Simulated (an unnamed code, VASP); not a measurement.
# Cross-check of HfS2 between VASP and the unnamed code

One calculation is typed for both programs; each brings its own data sets and cutoff. How far apart do they land?

Calculated with the unnamed code; plane waves, with VASP 6.6.1 beside it; single point at PBE.

### Step 1. Set-up

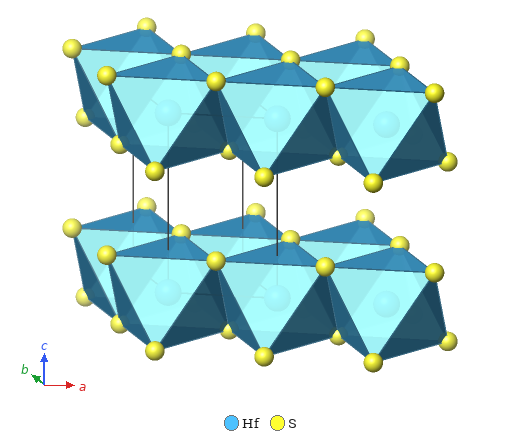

The starting structure, seen slightly off an axis (hafnium blue, sulfur yellow). 2×1×1 cells are drawn. Some periodic images of atoms are drawn too.

As a file:

```cif
data_structure
_symmetry_space_group_name_H-M 'P-3m1'
_symmetry_Int_Tables_number 164
_cell_length_a 3.6397
_cell_length_b 3.6397
_cell_length_c 6.0556
_cell_angle_alpha 90.000
_cell_angle_beta 90.000
_cell_angle_gamma 120.000
_cell_volume 69.47
loop_
_atom_site_label
_atom_site_type_symbol
_atom_site_symmetry_multiplicity
_atom_site_Wyckoff_symbol
_atom_site_fract_x
_atom_site_fract_y
_atom_site_fract_z
_atom_site_occupancy
Hf1 Hf 1 a 0.00000 0.00000 0.00000 1
S1 S 2 d 0.33333 0.66667 0.23605 1
```

### Step 2. The unnamed code: single point, PBE

The unnamed code runs on its default PAW (the set named soft_2) files.

A single point gives forces, pressure and levels at one fixed geometry, so differences don't come from the geometry; what else differs is listed under the comparison.

Input file input.yaml:

```yaml
crystal:
  lattice:
    - [3.63966418, 0.0, 0.0]
    - [-1.81983209, 3.1520416411, 0.0]
    - [0.0, 0.0, 6.05556247]
  atoms:
    - { symbol: Hf, position: [0.0, 0.0, 0.0] }
    - { symbol: S, position: [0.3333333333, 0.6666666667, 0.23604795] }
    - { symbol: S, position: [0.6666666667, 0.3333333333, 0.76395205] }
hamiltonian:
  xc: pbe
  pseudopotentials: { kind: paw }
kpoints:
  mp_grid: { grid: [4, 4, 3] }
scf:
  occupations: { method: gaussian, width: 0.05 }
  n_extra_bands: 4
output:
  forces: true
  stress: true
  eigenvalues: true
```

Started as:

```sh
$ dft run input.yaml --threads 2 --pin off --max-ram 4608MiB --backend cpu --events-out ev --progress --plain --runs-dir out
```

Numbers of over 12 decimals in the logs are rounded to 6 here.

The log of the run:

```text
scf.n_extra_bands = 4 over 19 filled bands (N_el = 38.0): the run solves 23 bands
Engine: dft, aarch64-unknown-linux-gnu
Pseudopotentials: kind: paw
Pseudopotential: Hf, paw, valence charge 26, recommended cutoff 420 eV (normal), Hf.paw
Pseudopotential: S, paw, valence charge 6, recommended cutoff 420 eV (normal), S.paw
Functional definition: PBE
  parameter kappa = 0.804
  parameter beta = 0.066725
  exchange = pbe_x(kappa = kappa, mu = beta*pi^2/3)
  correlation = pbe_c(beta = beta)
Crystal: 3 atoms, lattice volume = 69.472 Å³
Basis set: ecut = 420 eV, 1317 PW (Γ), exchange–correlation on 50×50×90 points (8 copies of the dense FFT grid, shifted against one another)
Bands: 23, of which v1, the nominal top of the filled ones, is band 19 counted from 1 (18 counted from 0)
Symmetry: 12 space group operations
Space group: P-3m1 (ITA 164), of the structure as read, at distance tolerance 4.1e-5 Å
k-points: 9 of 48
Non-local potential: Hf, projectors of the file, l = 0: 3, l = 1: 2, l = 2: 2, l = 3: 3
Non-local potential: S, projectors of the file, l = 0: 2, l = 1: 2, l = 2: 2
PAW form: soft (Blöchl's): semilocal exchange-correlation on the pseudo side does not see the compensation charge
PAW one-centre angular grid: Hf, 590 points (default); XC on 64 Gauss nodes
PAW one-centre angular grid: S, 110 points (default); XC on 64 Gauss nodes
Initial density: superposition of atomic densities (neutral atoms: chi_scale 0, normalization atom), corrected by the library's trained network
Initial wavefunctions: pseudopotential atomic-orbital guess
Functional: x = pbe(κ = 0.804, μ = 0.219515), c = pbe(β = 0.066725)
SCF iter   1: F=—  HF=-17530.113743 eV  |F-HF|=—  |Δ(HF+E_count)|=         —  Δρ=1.82e-3  dr2=2.64e-3  ethr=1.77e-3  ⟨swp⟩=5.6  Hψ=866  notcnv=0
preconditioner: auto → Resta (q_TF=auto, 2.467 Å⁻¹)  ε∞=5.3  [insulator: Δε(μ)=1.261 eV  Ē_g=11.715 eV  σ=0.050 eV  W_gap=1.00  n_scr=22 (ndim 8)  ℏωp=24.4 eV  f_vac=0.109  D(μ)=0.00/eV (n_scr^D=0)  ε∞_Penn≈5.3]
SCF iter   2: F=—  HF=-17530.112751 eV  |F-HF|=—  |Δ(HF+E_count)|=   9.93e-4  Δρ=9.60e-4  dr2=4.63e-4  ethr=6.94e-6  ⟨swp⟩=2.3  Hψ=461  notcnv=0
SCF iter   3: F=—  HF=-17530.113042 eV  |F-HF|=—  |Δ(HF+E_count)|=   2.92e-4  Δρ=3.28e-4  dr2=6.88e-5  ethr=1.22e-6  ⟨swp⟩=2.0  Hψ=334  notcnv=0
SCF iter   4: F=—  HF=-17530.113068 eV  |F-HF|=—  |Δ(HF+E_count)|=   2.53e-5  Δρ=1.18e-4  dr2=8.63e-6  ethr=1.81e-7  ⟨swp⟩=2.0  Hψ=344  notcnv=0
SCF iter   5: F=—  HF=-17530.113069 eV  |F-HF|=—  |Δ(HF+E_count)|=   1.53e-6  Δρ=5.83e-5  dr2=2.92e-6  ethr=2.27e-8  ⟨swp⟩=2.0  Hψ=366  notcnv=0
SCF iter   6: F=—  HF=-17530.113073 eV  |F-HF|=—  |Δ(HF+E_count)|=   3.83e-6  Δρ=1.45e-5  dr2=2.01e-7  ethr=7.68e-9  ⟨swp⟩=2.0  Hψ=342  notcnv=0
SCF iter   7: F=-17530.113073 eV  HF=-17530.113073 eV  |F-HF|=1.78e-8  |Δ(HF+E_count)|=   4.59e-7  Δρ=2.92e-6  dr2=1.23e-8  ethr=2.63e-10  ⟨swp⟩=6.0  Hψ=883  notcnv=0
SCF 1 converged in 7 iterations: F = -17530.113073 eV  dr2 = 1.23e-8
  greatest PAW one-centre occupation: 0.999 electrons in one spin orbital (limit 2), on the Hf atom at site 0 (counted from 0), in its partial waves of l = 0
SCF converged after 7 iterations
Free energy (F): -17530.113073 eV
Harris-Foulkes:  -17530.113073 eV  (|F-HF|=1.78e-8)
Internal energy: -17530.113073 eV  (E = F + TS)
E sigma→0 (E₀):  -17530.113073 eV
Fermi energy:    9.022968 eV
--- Per-component energies (eV) ---
  E_band       = -230.412809
  E_kinetic    = 634.704418
  E_local      = -8467.453797  (includes V_loc(G=0)·N_el)
  E_nonlocal   = -1186.903715
  E_hartree    = 3907.412203
  E_xc         = -494.188533
  E_vxc        = -440.893928  (∫ρ·V_xc dr)
  E_paw        = -8127.379217  (= ΣΔE_a)
  E_vpaw       = 1415.304453  (= ΣTr[D̂ρ^β])
  E_aug_tail   = 0.000002  (compensation charges beyond the density's cutoff)
  E_ewald      = -3796.304433
  E_smearing   = -0.000000  (= −TS)
  E_closure    = -0.000000  (closes the sum)
  Σ components = -17530.113073   (vs F -17530.113073, Δ=0.00e0)
--- Forces (eV/Å), atoms counted from 1 ---
  atom   1  Hf     0.00000000     0.00000000     0.00000000
  atom   2  S      0.00000000    -0.00000000     0.19651781
  atom   3  S     -0.00000000     0.00000000    -0.19651781
  max |Σ_I F_I| component: 3.70e-17 eV/Å
--- Stress (GPa, compression-positive) ---
        2.210701       0.000000       0.000000
        0.000000       2.210701       0.000000
        0.000000       0.000000       2.258586
  P = ⅓ Tr σ = 2.2267 GPa (22.267 kbar)
--- Band table (eV; the first three rows and the last of 9) ---
  k-point 0: bands = [... 15 lower, 5.6622, 8.3793, 8.4057, 8.4057, 10.4243, 10.4243, 11.1070, 13.9470]
  k-point 1: bands = [... 15 lower, 5.6813, 7.2636, 8.3388, 8.3388, 10.4022, 10.4022, 11.3282, 14.2266]
  k-point 2: bands = [... 15 lower, 5.8470, 5.9431, 7.4502, 8.0594, 10.1119, 11.6750, 11.9546, 13.8794]
  k-point 8: bands = [... 15 lower, 5.6910, 6.2211, 6.4509, 7.2007, 10.9897, 11.4218, 12.4511, 13.8213]
```

Elapsed: 1.3 s, on 2 threads of Arm Neoverse N1, shared host; peak memory 0.31 GiB; 2.1 s of CPU time.

The run ends at a pressure of 2.23 GPa, with forces up to 0.20 eV/Å.

### Step 3. VASP: single point, PBE

The same cell, functional, mesh and smearing now go to VASP, with its own data sets and cutoff.

Lines of VASP's logs that name or quote its potential files are left out.

Input file INCAR:

```
SYSTEM = HfS2
PREC = Accurate
ENCUT = 340
EDIFF = 1E-08
NELM = 100
ISMEAR = 0
SIGMA = 0.05
LREAL = .FALSE.
ALGO = Normal
GGA = PE
NBANDS = 18
LASPH = .TRUE.
LORBIT = 11
LWAVE = .TRUE.
LCHARG = .FALSE.
KPAR = 4
```

Input file POSCAR:

```
HfS2
1.0
    3.6396641800      0.0000000000      0.0000000000
   -1.8198320900      3.1520416411      0.0000000000
    0.0000000000      0.0000000000      6.0555624700
Hf S
1 2
Direct
    0.0000000000      0.0000000000      0.0000000000
    0.3333333333      0.6666666667      0.2360479500
    0.6666666667      0.3333333333      0.7639520500
```

Input file KPOINTS:

```
Automatic mesh
0
Gamma
4 4 3
0 0 0
```

Potentials, in the order of the species: Hf_sv_GW and S_GW (PBE family, release 64).

Started as:

```sh
$ mpirun -np 4 vasp_std
```

The log of the run:

```text
[banner, memory and clock lines left out]
running    4 mpi-ranks, on    1 nodes
 distrk:  each k-point on    1 cores,    4 groups
 distr:  one band on    1 cores,    1 groups

 POSCAR found type information on POSCAR HfS
 POSCAR found :  2 types and       3 ions
 LDA part: xc-table for (Slater+PW92), standard interpolation
 POSCAR, INCAR and KPOINTS ok, starting setup
 FFT: planning ... GRIDC
 FFT: planning ... GRID_SOFT
 FFT: planning ... GRID
 WAVECAR not read
 entering main loop
       N       E                     dE             d eps       ncg     rms          rms(c)
DAV:   1     0.126578803534E+03    0.12658E+03   -0.94063E+03   324   0.861E+02
DAV:   2    -0.211189187359E+02   -0.14770E+03   -0.14599E+03   426   0.240E+02
DAV:   3    -0.282597464900E+02   -0.71408E+01   -0.71246E+01   440   0.579E+01
DAV:   4    -0.284869200000E+02   -0.22717E+00   -0.22710E+00   542   0.769E+00
DAV:   5    -0.284887451890E+02   -0.18252E-02   -0.18251E-02   440   0.684E-01    0.856E+01
DAV:   6    -0.257903722686E+02    0.26984E+01   -0.67115E+00   340   0.125E+01    0.630E+01
DAV:   7    -0.258849964184E+02   -0.94624E-01   -0.41215E+00   412   0.110E+01    0.746E+00
DAV:   8    -0.256344884227E+02    0.25051E+00   -0.11781E+00   382   0.546E+00    0.220E+00
DAV:   9    -0.256139320173E+02    0.20556E-01   -0.16344E-01   402   0.212E+00    0.721E+00
DAV:  10    -0.256112772875E+02    0.26547E-02   -0.27478E-02   426   0.893E-01    0.203E+00
DAV:  11    -0.256113637236E+02   -0.86436E-04   -0.13876E-03   428   0.222E-01    0.157E+00
DAV:  12    -0.256113291839E+02    0.34540E-04   -0.18080E-04   478   0.907E-02    0.401E-01
DAV:  13    -0.256113381492E+02   -0.89653E-05   -0.19897E-05   422   0.252E-02    0.150E-01
DAV:  14    -0.256113406180E+02   -0.24689E-05   -0.47254E-06   398   0.130E-02    0.608E-02
DAV:  15    -0.256113406213E+02   -0.32946E-08   -0.89540E-07   440   0.566E-03    0.338E-02
DAV:  16    -0.256113406842E+02   -0.62821E-07   -0.15944E-07   438   0.235E-03    0.182E-03
DAV:  17    -0.256113407024E+02   -0.18246E-07   -0.22659E-08   374   0.907E-04    0.248E-03
DAV:  18    -0.256113407192E+02   -0.16819E-07   -0.58602E-09   272   0.474E-04    0.413E-04
DAV:  19    -0.256113407128E+02    0.63892E-08   -0.56560E-10   216   0.168E-04
   1 F= -.25611341E+02 E0= -.25611341E+02  d E =-.271150E-35
 writing wavefunctions
```

Parts of OUTCAR (step 3):

```text
ion  position               nearest neighbor table
   1  0.000  0.000  0.000-   2 2.54   3 2.54   2 2.54   3 2.54   3 2.54   2 2.54
   2  0.333  0.667  0.236-   1 2.54   1 2.54   1 2.54
   3  0.667  0.333  0.764-   1 2.54   1 2.54   1 2.54

  LATTYP: Found a hexagonal cell.
 ALAT       =     3.6396641800
 C/A-ratio  =     1.6637695596

 Subroutine GETGRP returns: Found 12 space group operations
 (whereof 12 operations were pure point group operations)

The static configuration has the point symmetry D_3d.

 Found      9 irreducible k-points:

   k-points           NKPTS =      9   k-points in BZ     NKDIM =      9   number of bands    NBANDS=     18

   dimension x,y,z NGX =    24 NGY =   24 NGZ =   36
   dimension x,y,z NGXF=    48 NGYF=   48 NGZF=   72

   ENCUT  =  340.0 eV  24.99 Ry    5.00 a.u.   5.47  5.47  9.10*2*pi/ulx,y,z

   NELECT =      24.0000    total number of electrons

 k-points in reciprocal lattice and weights: Automatic mesh
   0.00000000  0.00000000  0.00000000       0.021
   0.25000000 -0.00000000  0.00000000       0.125
   0.50000000 -0.00000000  0.00000000       0.062
   0.25000000  0.25000000  0.00000000       0.125
   0.00000000  0.00000000  0.33333333       0.042
   0.25000000 -0.00000000  0.33333333       0.125
   0.00000000  0.25000000  0.33333333       0.125
   0.50000000 -0.00000000  0.33333333       0.125
   0.25000000  0.25000000  0.33333333       0.250

 average (electrostatic) potential at core
       1 -87.7962       2 -89.5398       3 -89.5398

 E-fermi :   4.5560

 k-point     1 :       0.0000    0.0000    0.0000
  band No.  band energies     occupation
    ...
      8       1.3869      2.00000
      9       1.3869      2.00000
     10       4.0957      2.00000
     11       4.1225      2.00000
     12       4.1225      2.00000
     13       6.1425      0.00000
     14       6.1425      0.00000
     15       6.8255      0.00000
     16       9.6746      0.00000
     17       9.7152      0.00000
    ...

 k-point     2 :       0.2500   -0.0000    0.0000
  band No.  band energies     occupation
    ...
      8       0.9389      2.00000
      9       1.5656      2.00000
     10       1.6665      2.00000
     11       3.1691      2.00000
     12       3.7802      2.00000
     13       5.8322      0.00000
     14       7.3916      0.00000
     15       7.6716      0.00000
     16       9.5987      0.00000
     17       9.8609      0.00000
    ...

 k-point     3 :       0.5000   -0.0000    0.0000
  band No.  band energies     occupation
    ...
      8       1.3080      2.00000
      9       1.7015      2.00000
     10       1.7600      2.00000
     11       2.4100      2.00000
     12       2.9206      2.00000
     13       5.4590      0.00000
     14       8.1771      0.00000
     15       8.1869      0.00000
     16      10.5043      0.00000
     17      10.5934      0.00000
    ...

  Total        0.7609778      0.7609778      0.7894989      0.0000000      0.0000000      0.0000000
  in kB       17.5499077     17.5499077     18.2076697      0.0000000      0.0000000      0.0000000
  external PRESSURE =      17.7691617 kB  Pullay stress =       0.0000000 kB

  energy-cutoff  :      340.00
  volume of cell :       69.47
      direct lattice vectors                 reciprocal lattice vectors
     3.639664180  0.000000000  0.000000000     0.274750623  0.158627346  0.000000000
    -1.819832090  3.152041641  0.000000000     0.000000000  0.317254692  0.000000000
     0.000000000  0.000000000  6.055562470     0.000000000  0.000000000  0.165137426

 POSITION                                       TOTAL-FORCE (eV/Angst)
 -----------------------------------------------------------------------------------
      0.00000      0.00000      0.00000         0.000000      0.000000      0.000000
     -0.00000      2.10136      1.42940         0.000000     -0.000000      0.199911
      1.81983      1.05068      4.62616        -0.000000      0.000000     -0.199911
 -----------------------------------------------------------------------------------
    total drift:                               -0.000000     -0.000000      0.000000

  FREE ENERGIE OF THE ION-ELECTRON SYSTEM (eV)
  ---------------------------------------------------
  free  energy   TOTEN  =       -25.6113407128 eV

  energy  without entropy=      -25.6113407128  energy(sigma->0) =      -25.61134071

 total charge
# of ion       s       p       d       f       tot
--------------------------------------------------
    1        3.969   5.999   1.207   0.052  11.227
    2        1.326   2.404   0.030   0.000   3.759
    3        1.326   2.404   0.030   0.000   3.759
--------------------------------------------------
tot          6.622  10.806   1.266   0.052  18.746

[... 3 further parts left out ...]
```

The run ends at a pressure of 1.78 GPa, with forces up to 0.20 eV/Å.

### Step 4. Comparison

Known differences besides the PAW data sets themselves: the data sets hold 38 valence electrons in the unnamed code (default PAW (the set named soft_2) files) and 24 in VASP; the cutoff is 420 eV in the unnamed code and 340 eV in VASP. Total energies have different zeros and are not compared.

Both answers:

| quantity | unnamed code | VASP | difference |
| --- | --- | --- | --- |
| gap on the k mesh (eV) | 1.237 | 1.242 | -0.005 |

Forces (eV/Å; atoms numbered as in POSCAR):

| atom | unnamed code x, y, z | VASP x, y, z |
| --- | --- | --- |
| Hf1 | 0.000, 0.000, 0.000 | 0.000, 0.000, 0.000 |
| S2 | 0.000, 0.000, 0.197 | 0.000, 0.000, 0.200 |
| S3 | 0.000, 0.000, -0.197 | 0.000, 0.000, -0.200 |

The forces differ by 1.6 meV/Å r.m.s., which is 1.7 % of the r.m.s. force of 0.09 eV/Å (both taken over all components).

### Step 5. Summary of results

```
r.m.s. force difference (single point, PBE) : 1.6 meV/Å
```

In words: The r.m.s. force difference is 1.6 meV/Å (single point, PBE), within the 12 meV/Å picked in this series as the mark of a large difference. Differences of this kind measure data sets and numerical settings, not the functional's error against experiment.

[Lines on the potential files, build, host, timing and source positions are cut from VASP's logs without a mark.]

[Logs are printed without paths, hosts, clocks, repeated set-up lines and the standing remarks that a program may print on its own settings, such as how far it seeks lower states.]

[Hosts, paths, dates, database ids (printed as entryN), source tags and the programs' standing remarks are cut or masked in the printed files.]
